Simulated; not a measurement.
# Reflection and absorption of LaInO₃

LaInO₃ (space group Pnma, No. 62), with a = 5.943 Å, b = 8.215 Å and c = 5.702 Å. The response was computed with PBEsol, for independent particles, on a mesh of 4 × 4 × 4 k-points with the bands interpolated in between, with Gaussian lines of 0.17 eV full width. The curves follow from the dielectric function for the field along the crystal's 5.94 Å period.

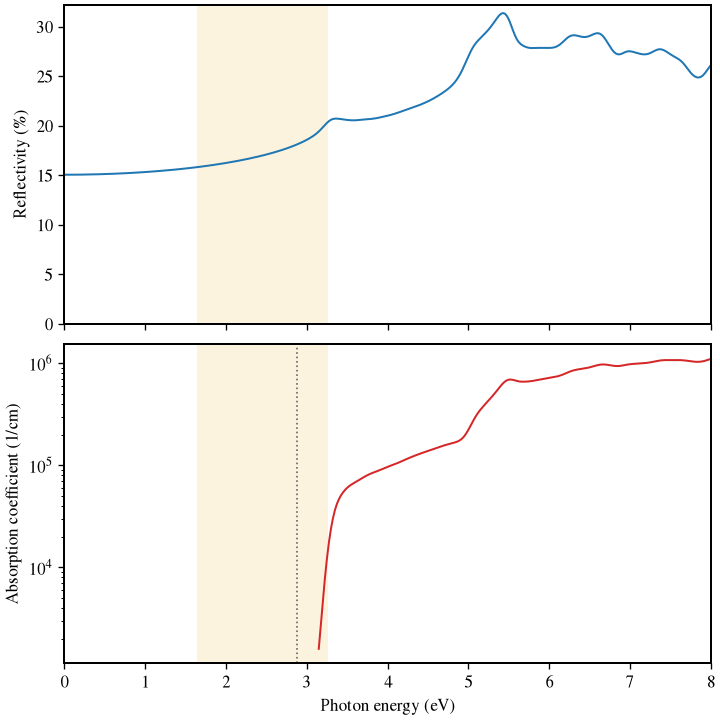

At normal incidence a surface in air reflects 16.2 % of light of 2.0 eV. In the range shown reflectivity peaks at 5.4 eV with 31 %. The dotted line marks the smallest vertical gap, 2.88 eV. The absorption curve is drawn from 3.1 eV on, since nearer the gap the width of the lines shapes it. At 4.0 eV the coefficient is 96000 per cm, so the intensity falls to 1/e within 104 nm. Visible light is shaded.

The attraction between electron and hole is left out; it would move strength to lower energies. Local fields are left out too. The gap of PBEsol is as a rule too small: direct transitions that show just above it here may need more energy in the real crystal. Spin–orbit coupling, sizeable for In, isn't included.

Measured cost: 2.6 min on 8 threads of Arm Neoverse V2, shared host (SCF, optical response and bands, PBEsol, LaInO3, 20 atoms, k-mesh 3×3×4, cutoff 420 eV, dense mesh 4×4×4).
